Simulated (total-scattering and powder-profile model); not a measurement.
# Preferred orientation in the powder pattern of Li₄Mn₅O₁₂

Li₄Mn₅O₁₂ in the monoclinic space group C2/c; a = 8.092 Å, b = 8.083 Å, c = 12.780 Å and β = 108.0° (computed by DFT). The lines were simulated for Mo Kα₁ and Kα₂ radiation, once for crystallites that point in all directions alike and once for a sample with a preferred orientation. Lines that stand closer than their width are drawn as one, and each pattern is scaled to its own strongest.

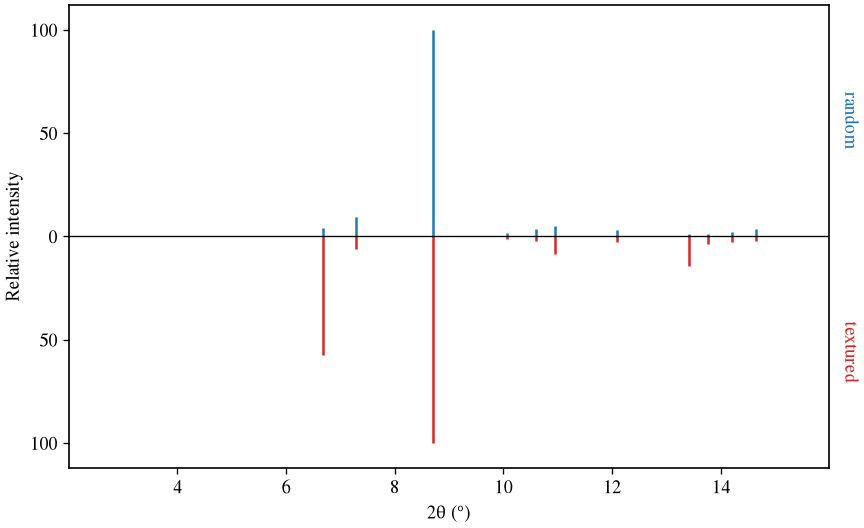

(002) at 6.7° changes most, from 4 % to 58 % of the strongest peak. The texture follows the March–Dollase function with parameter 0.5, under 1: crystallites lie mostly with (001) planes parallel to the sample's surface, as plates do, and reflections of planes near to them gain. The structure is taken as given: this run doesn't tell whether it is the form that the compound takes at room conditions.
